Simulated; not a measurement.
## CuI (Marshite): a many-body input that goes wrong, and its mend

A first try at the G0W0 gap of CuI (Marshite), what the program said, and an input that works.

Calculated with an electronic-structure code; G0W0 on PBE, plane waves, PAW.

The database entry behind the starting cell differs from later determinations by our own check (about 0.15 % long (mineral sample)), so it need not match the best structure at ambient conditions.

In doubt: one-shot GW on d or f shells is unsure, so the values of those runs are not to be relied on.

### 1. Set-up

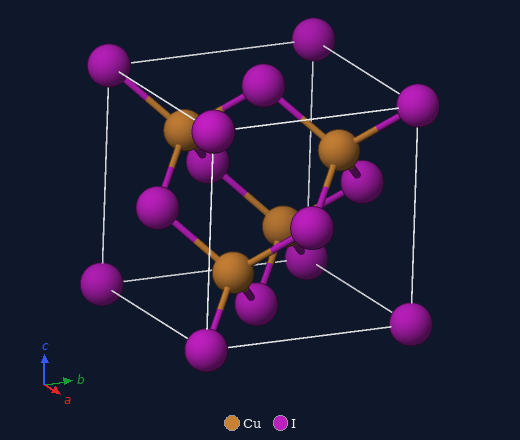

The starting structure, seen slightly off an axis (copper orange, iodine pink). This picture shows the conventional cell, with its axes. Bonds to atoms that aren't drawn are left out. Some periodic images of atoms are drawn too.

The cell and positions come from the Crystallography Open Database and are kept as given unless a step says otherwise. Spin-orbit coupling is left out unless a step names it. The default PAW set here is soft_2. Its files were made with PBE.

### 2. First try

Input file input.yaml:

```yaml
crystal:
  lattice:
    - [0.0, 3.0315, 3.0315]
    - [3.0315, 0.0, 3.0315]
    - [3.0315, 3.0315, 0.0]
  atoms:
    - { symbol: Cu, position: [0.25, 0.25, 0.25] }
    - { symbol: I, position: [0.0, 0.0, 0.0] }
kpoints:
  mp_grid: { grid: [4, 4, 4] }
hamiltonian:
  xc: pbe
scf:
  occupations: { method: fixed }
gw:
  n_empty_bands: 4
  ecut_chi: 60
  qp_bands: [v1, c9]
  qp_kpoints: band_edges
  screening: { model: contour_deformation }
```

Run with:

```
> dft run input.yaml --threads 3 --pin off --max-ram 92160MiB --backend cuda --events-out ev --progress --plain --runs-dir out --devices 1 --max-vram 13GiB  # rebuilt from the run's record
```

Numbers of over 12 decimals in the logs are rounded to 6 here.

Log:

```text
Error: invalid value for `gw.qp_bands`: [v1, c9] must end among the 22 bands that are solved (gw.n_empty_bands), of which c4 is the highest
```

Wall time 0.17 s (3 threads of AMD EPYC 7R13 (Zen 3), shared host); peak memory 0.11 GiB.

Q: What is the fault?

The program refused the input before any cycle.

The program's message: “Error: invalid value for `gw.qp_bands`: [v1, c9] must end among the 22 bands that are solved (gw.n_empty_bands), of which c4 is the highest”

The fault: window above the summed bands. Levels can be corrected only among the bands that are solved.

### 3. A better input

G0W0 replaces the xc potential by the self-energy, built once from these orbitals. Only a window of levels is corrected, while the sums run over the empty bands that the input names.

Edit input.yaml of step 2 so:

```diff
@@ -15,5 +15,5 @@
 gw:
-  n_empty_bands: 4
+  n_empty_bands: 58
   ecut_chi: 60
-  qp_bands: [v1, c9]
+  qp_bands: [v2, c2]
   qp_kpoints: band_edges
```

Log:

```text
GPUs: using 1 of 1 available (devices: 1).
[...]
device memory: the entry about to start is reckoned to put 1.0 GiB on a device that reports 59.6 GiB free (of which the cap on the GPU budget leaves the run 13.0 GiB)
GPU FFT provider: cuFFT
GPU libraries: cuBLAS 13.8.2, cuFFT 12.4.0, cuSOLVER 12.3.4
Crystal: 2 atoms, lattice volume = 55.719 Å³
Basis set: ecut = 420 eV, 1067 PW (Γ)
Bands: 22, of which v1, the nominal top of the filled ones, is band 18 counted from 1 (17 counted from 0)
Symmetry: 24 space group operations
[...]
k-points: 8 of 64 (time reversal used)
[...]
GPU buffer pool allocated for 27000 grid points (all kernels)
GPU transforms: local potential and band sums: pruned to the plane-wave sphere, on 30×30×30
[...]
SCF iter   1: F=—  HF=-14138.331842 eV  |F-HF|=—  |Δ(HF+E_count)|=         —  Δρ=1.70e-3  dr2=9.33e-4  ethr=1.77e-3  ⟨swp⟩=5.0  Hψ=719  notcnv=0  defer=11
[...]
0    17      8.1682   -35.9175     5.4473   -29.8332  0.7073     7.5078     7.5312  root
     0    18      8.1682   -35.9175     5.4473   -29.8332  0.7073     7.5078     7.5312  root
     0    19      9.2866    -8.0614    -3.8852   -12.5033  0.7739     9.8586     9.8432  root
     0    20     13.0372    -6.6460    -4.0490   -11.1429  0.7537    13.4956    13.4851  root
     1    17      7.7964   -36.2722     5.7882   -29.7974  0.6991     7.0805     7.1099  root
     1    18      7.7964   -36.2722     5.7882   -29.7974  0.6991     7.0805     7.1099  root
     1    19     10.4191    -8.1077    -3.9336   -12.6165  0.7677    11.0114    10.9942  root
     1    20     13.5934    -7.1787    -4.1327   -11.7666  0.7462    14.0589    14.0485  root
[...]
6    17      6.6693   -41.6485     7.8679   -32.9531  0.6547     5.7845     5.8418  root
     6    18      6.6693   -41.6485     7.8679   -32.9531  0.6547     5.7845     5.8418  root
     6    19     10.8735    -9.4132    -3.0634   -12.6009  0.7697    10.9983    10.9978  root
     6    20     11.0618   -10.8944    -3.3069   -14.6263  0.7607    11.4948    11.4867  root
[key lines of the parts left out:]
SCF converged after 6 iterations
Free energy (F): -14138.331692 eV
Fermi energy:    8.168152 eV
```

Elapsed: 5.2 s, on 1 × NVIDIA H100 80GB HBM3 (shared by 6 runs) with 3 threads; peak memory 1 GiB; 6.4 s of CPU time.

Reading the cycles: dr2 is the Hartree energy of the density residual (eV), the measure of convergence; HF is the Harris–Foulkes estimate of the energy, which meets the free energy F at convergence.

Numbers from this step:

| Property | Result |
| --- | --- |
| bands summed | 76 |
| RPA ε∞ on this mesh (eigenvalues) | 9.427, 9.427, 9.427 |
| plane waves in the screening matrix | 59 |
| q-points in the mesh | 64 |
| G0W0 gap on the mesh | 2.312 eV |
| k of the valence top | 0, 0, 0 |
| k of the conduction bottom | 0, 0, 0 |
| starting gap on the mesh | 1.118 eV |
| Z at the valence top | 0.7073 |
| Z at the conduction bottom | 0.7739 |
| least direct G0W0 gap on the computed points | 2.312 eV |

The gap on the mesh goes from 1.12 eV to 2.31 eV, a correction of +1.19 eV. Between the two edge states, bare exchange in place of the xc potential would open the gap by 10.53 eV, and correlation takes back 9.33 eV.

### 4. Results

```
first try  : refused after 0.17 s
better run : G0W0 gap on the mesh 2.31 eV (4×4×4 mesh, 58 empty bands, screening to 60 eV)
```

The second run differs in: empty bands and levels asked. Bands and cutoff are finite, so the gap is not at the basis limit. The miss can reach some tenths of an eV and take either sign; the mesh is an error of its own. A d shell, filled or nearly so, lies near the gap. One-shot GW converges very slowly in bands there, not always from below, and on a semilocal start the gap tends to come out low; starts rich in exact exchange can overshoot instead. The many-body steps are scalar-relativistic: spin-orbit coupling is not in them.

[Paths, hosts, dates, memory and timing lines, banners, echoed tables and standing remarks are left out of the program output.]

[Logs are printed without paths, hosts, clocks, repeated set-up lines and the standing remarks that a program may print on its own settings, such as how far it seeks lower states.]

[Runs of the session that timed out or met a known fault of the program may be left out.]

[Cells called generated may have been cut or substituted from an entry of the Crystallography Open Database or the Materials Project.]

[Hosts, paths, dates, database ids (printed as entryN), source tags and the programs' standing remarks are cut or masked in the printed files.]
